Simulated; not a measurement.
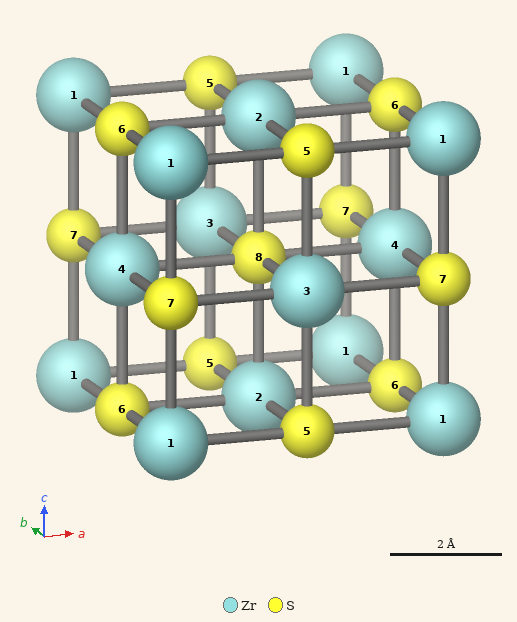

**Figure 1.** The structure as given in the input (ball-and-stick view of the cell of the calculation, seen slightly off an axis; atoms are numbered from 1 in the order of the input).

## Single-point calculation of ZrS

System: ZrS (8 atoms in the cell).
Method: DFT, PBE, dispersion d4, plane waves, PAW, no spin polarisation.

The structure derives from an entry of the Crystallography Open Database. Figures and captions count atoms from 1; the log counts them from 0 in places.

**Input**
```yaml
crystal:
  lattice:
    - [5.2285202027, 0.0, 0.0]
    - [0.0, -5.2285202027, 0.0]
    - [0.0, 0.0, -5.2285202027]
  atoms:
    - { symbol: Zr, position: [0.0, 1.0, 1.0] }
    - { symbol: Zr, position: [0.5, 0.5, 1.0] }
    - { symbol: Zr, position: [0.5, 1.0, 0.5] }
    - { symbol: Zr, position: [0.0, 0.5, 0.5] }
    - { symbol: S, position: [0.5, 0.0, 0.0] }
    - { symbol: S, position: [0.0, 0.5, 0.0] }
    - { symbol: S, position: [0.0, 0.0, 0.5] }
    - { symbol: S, position: [0.5, 0.5, 0.5] }
kpoints:
  mp_grid: { grid: [6, 6, 6] }
hamiltonian:
  xc: pbe
  dispersion: d4
scf:
  occupations: { method: gaussian, width: 0.1 }
output:
  forces: true
  eigenvalues: true
  stress: true
```

Launched with:
```bash
dft run input.yaml --threads 1 --pin off --max-ram 2560MiB --backend cpu --events-out ev --progress --plain --runs-dir out
```

**Output**
```
Engine: dft, aarch64-unknown-linux-gnu
Pseudopotentials: kind: paw
Pseudopotential: Zr, paw, valence charge 12, recommended cutoff 420 eV (normal), Zr.paw
Pseudopotential: S, paw, valence charge 6, recommended cutoff 420 eV (normal), S.paw
Functional definition: PBE
  parameter kappa = 0.804
  parameter beta = 0.06672455060314922
  exchange = pbe_x(kappa = kappa, mu = beta*pi^2/3)
  correlation = pbe_c(beta = beta)
Crystal: 8 atoms, lattice volume = 142.934 Å³
Basis set: ecut = 420 eV, 2801 PW (Γ), exchange–correlation on 72×72×72 points (8 copies of the dense FFT grid, shifted against one another)
Bands: 44, of which v1, the nominal top of the filled ones, is band 36 counted from 1 (35 counted from 0)
Symmetry: 192 space group operations
Space group: Fm-3m (ITA 225), of the structure as read, at distance tolerance 5.2e-5 Å
k-points: 20 of 216
Non-local potential: Zr, projectors of the file, l = 0: 3, l = 1: 2, l = 2: 2, l = 3: 2
Non-local potential: S, projectors of the file, l = 0: 2, l = 1: 2, l = 2: 2
PAW form: soft (Blöchl's): semilocal exchange-correlation on the pseudo side does not see the compensation charge
PAW one-centre angular grid: Zr, 590 points (default); XC on 64 Gauss nodes
PAW one-centre angular grid: S, 110 points (default); XC on 64 Gauss nodes
Initial density: superposition of atomic densities (neutral atoms: chi_scale 0, normalization atom), corrected by the library's trained network
Initial wavefunctions: pseudopotential atomic-orbital guess
Functional: x = pbe(κ = 0.804, μ = 0.2195149727645171), c = pbe(β = 0.06672455060314922)
SCF iter   1: F=—  HF=-20357.380123 eV  |F-HF|=—  |Δ(HF+E_count)|=         —  Δρ=1.39e-3  dr2=1.81e-3  ethr=1.77e-3  ⟨swp⟩=5.7  Hψ=3329  notcnv=0
preconditioner: auto → Kerker (q_TF=auto, 2.434 Å⁻¹)  [metal: Δε(μ)=0.038 eV  Ē_g=7.830 eV  σ=0.100 eV  W_gap=0.21  n_scr=32 (ndim 8)  ℏωp=19.6 eV  f_vac=0.000  D(μ)=6.88/eV (n_scr^D=80)]
SCF iter   2: F=—  HF=-20357.374186 eV  |F-HF|=—  |Δ(HF+E_count)|=   5.94e-3  Δρ=7.65e-4  dr2=5.87e-4  ethr=2.51e-6  ⟨swp⟩=2.0  Hψ=1697  notcnv=0
SCF iter   3: F=—  HF=-20357.374741 eV  |F-HF|=—  |Δ(HF+E_count)|=   5.55e-4  Δρ=1.28e-4  dr2=2.35e-5  ethr=8.15e-7  ⟨swp⟩=2.8  Hψ=1506  notcnv=0
SCF iter   4: F=—  HF=-20357.375158 eV  |F-HF|=—  |Δ(HF+E_count)|=   4.17e-4  Δρ=2.90e-5  dr2=7.66e-7  ethr=3.26e-8  ⟨swp⟩=2.0  Hψ=1238  notcnv=0
iter 5 did not close the SCF: its close was put off for the readings that it lacked (scf_convergence_deferred on its scf_iter line)
SCF iter   5: F=-20357.375159 eV  HF=-20357.375159 eV  |F-HF|=5.21e-8  |Δ(HF+E_count)|=   1.06e-6  Δρ=8.99e-6  dr2=7.17e-8  ethr=1.06e-9  ⟨swp⟩=2.0  Hψ=1436  notcnv=0
SCF iter   6: F=-20357.375159 eV  HF=-20357.375159 eV  |F-HF|=1.52e-9  |Δ(HF+E_count)|=   5.43e-8  Δρ=2.28e-6  dr2=5.63e-9  ethr=9.96e-11  ⟨swp⟩=5.9  Hψ=3368  notcnv=0
SCF 1 converged in 6 iterations: F = -20357.375159 eV  dr2 = 5.63e-9
  greatest PAW one-centre occupation: 0.996 electrons in one spin orbital (limit 2), on the Zr atom at site 3 (counted from 0), in its partial waves of l = 0
SCF converged after 6 iterations
Free energy (F): -20357.375159 eV
Harris-Foulkes:  -20357.375159 eV  (|F-HF|=1.52e-9)
Internal energy: -20357.340875 eV  (E = F + TS)
E sigma→0 (E₀):  -20357.358017 eV
Entropy (-TS):   -0.034284 eV (-4.285 meV/atom)
Fermi energy:    14.850240 eV
--- Per-component energies (eV) ---
  E_band       = -276.034941
  E_kinetic    = 1780.154330
  E_local      = -2767.954565  (includes V_loc(G=0)·N_el)
  E_nonlocal   = 431.031331
  E_hartree    = 874.362562
  E_xc         = -1044.509171
  E_vxc        = -1126.820227  (∫ρ·V_xc dr)
  E_paw        = -14217.715087  (= ΣΔE_a)
  E_vpaw       = -341.172207  (= ΣTr[D̂ρ^β])
  E_aug_tail   = 0.000109  (compensation charges beyond the density's cutoff)
  E_ewald      = -5410.052500
  E_disp       = -2.657884  (pairwise vdW)
  E_smearing   = -0.034284  (= −TS)
  E_closure    = -0.000000  (closes the sum)
  Σ components = -20357.375159   (vs F -20357.375159, Δ=0.00e0)
--- Forces (eV/Å), atoms counted from 1 ---
  atom   1  Zr     0.00000000    -0.00000000    -0.00000000
  atom   2  Zr     0.00000000    -0.00000000    -0.00000000
  atom   3  Zr     0.00000000    -0.00000000    -0.00000000
  atom   4  Zr     0.00000000    -0.00000000    -0.00000000
  atom   5  S      0.00000000     0.00000000    -0.00000000
  atom   6  S      0.00000000    -0.00000000    -0.00000000
  atom   7  S      0.00000000    -0.00000000     0.00000000
  atom   8  S      0.00000000    -0.00000000     0.00000000
  max |Σ_I F_I| component: 1.17e-28 eV/Å
--- Stress (GPa, compression-positive) ---
       -3.120126       0.000000       0.000000
        0.000000      -3.120126      -0.000000
        0.000000       0.000000      -3.120126
  P = ⅓ Tr σ = -3.1201 GPa (-31.201 kbar)
--- Band table (eV; the first three rows and the last of 20) ---
  k-point 0: bands = ["-35.1546", "-35.1185", "-35.1185", "-35.1185", "-13.4055", "-13.4055", "-13.4055", "-13.2358", "-13.2358", "-13.2358", "-13.2358", "-13.2358", "-13.2358", "-13.1236", "-13.1236", "-13.1236", "-1.1118", "-0.2593", "-0.2593", "-0.2593", "8.5196", "8.5196", "8.5196", "10.3135", "10.3135", "10.3135", "10.3135", "10.3135", "10.3135", "11.2538", "11.2538", "11.2538", "11.3374", "11.3374", "11.3374", "13.4437", "13.4437", "13.4437", "14.1259", "14.1259", "15.3249", "15.3249", "15.3249", "16.7713"]
  k-point 1: bands = ["-35.1522", "-35.1209", "-35.1185", "-35.1185", "-13.3942", "-13.3942", "-13.3914", "-13.2473", "-13.2473", "-13.2402", "-13.2402", "-13.2283", "-13.2283", "-13.1478", "-13.1312", "-13.1312", "-0.9955", "-0.2408", "-0.1854", "-0.1854", "8.3060", "8.5453", "8.5453", "9.8082", "9.8082", "9.8166", "9.8166", "10.3053", "10.3053", "10.3137", "11.0229", "11.0229", "11.4423", "12.0904", "12.0904", "13.2436", "13.9170", "13.9170", "14.1949", "14.9356", "15.2303", "15.7604", "15.7604", "16.9770"]
  k-point 2: bands = ["-35.1455", "-35.1275", "-35.1184", "-35.1184", "-13.3634", "-13.3634", "-13.3498", "-13.2786", "-13.2786", "-13.2489", "-13.2489", "-13.2096", "-13.2079", "-13.2079", "-13.1517", "-13.1517", "-0.7074", "-0.2506", "-0.0301", "-0.0301", "8.0113", "8.6420", "8.6420", "8.9948", "8.9948", "8.9969", "9.2420", "9.2420", "10.3148", "10.3148", "10.6582", "10.6582", "11.7466", "12.7627", "13.3942", "13.3942", "14.3903", "14.9530", "14.9530", "14.9846", "15.8077", "16.1602", "16.1602", "16.3441"]
  k-point 19: bands = ["-35.1271", "-35.1271", "-35.1271", "-35.1271", "-13.4849", "-13.4849", "-13.4849", "-13.4849", "-13.1552", "-13.1552", "-13.1552", "-13.1552", "-13.1552", "-13.1552", "-13.1552", "-13.1552", "0.4699", "0.4699", "0.4699", "0.4699", "6.7339", "6.7339", "6.7339", "6.7339", "8.7882", "8.7882", "8.7882", "8.7882", "8.7882", "8.7882", "8.7882", "8.7882", "16.3055", "16.3055", "16.3055", "16.3055", "16.3055", "16.3055", "16.3055", "16.3055", "16.6275", "16.6275", "16.6275", "16.6275"]
```

**Results in brief**

- outcome: converged
- space group (tolerance 0.01 Å): Fm-3m (225)
- electrons treated: 72
- free energy: −20357.3752 eV
- Fermi energy: 14.850 eV
- gap on the k-point mesh: none (metallic)
- pressure: −3.12 GPa
- largest force (length of the vector): under 0.001 eV/Å
- hardware: 1 thread of Arm Neoverse V2, 112 GiB of memory available, shared host
- wall time: 7.2 s
- peak memory: 0.4 GiB

Settings chosen away from the usual ones: kpoints.mp_grid.grid set to [6, 6, 6] (from [8, 8, 8]); hamiltonian.dispersion set to d4; basis.ecutwfc removed. These settings are looser than, or depart from, a standard set-up, so the numbers are not reference values for this system.
